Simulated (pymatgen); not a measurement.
# What a change of the lattice constants does to the lines of Ti₂InN

Ti₂InN, hexagonal, space group P6₃/mmc (No. 194); a = 3.074 Å and c = 14.024 Å (computed by DFT). Kinematic patterns for Cu Kα radiation (1.5418 Å), computed for this cell and for copies with all axes scaled by +0.5 % and +2.0 %.

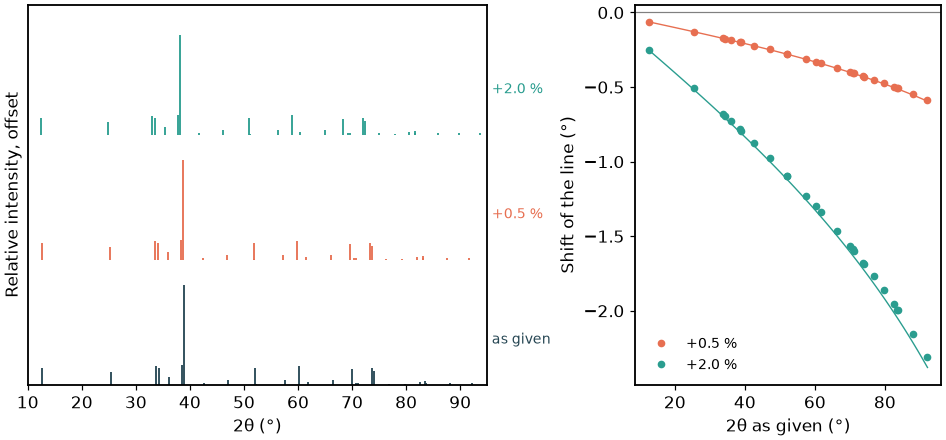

When every axis grows by 2.0 %, (002) at 12.62° moves by −0.25° and (1 0 12) at 92.17° by −2.31°. Differentiating Bragg's law gives Δ(2θ) = −2 tan θ · Δd/d (the curves on the right), so the same strain shifts lines at high angles most. That's why lattice constants are best taken from them. Whether Ti₂InN takes this structure at room conditions isn't tested here.

Wall times of the underlying runs (pymatgen, X-ray powder pattern, Ti2InN): 3 runs, 2.9 to 3.1 s each, on 1 thread of Arm Neoverse N1, shared host.
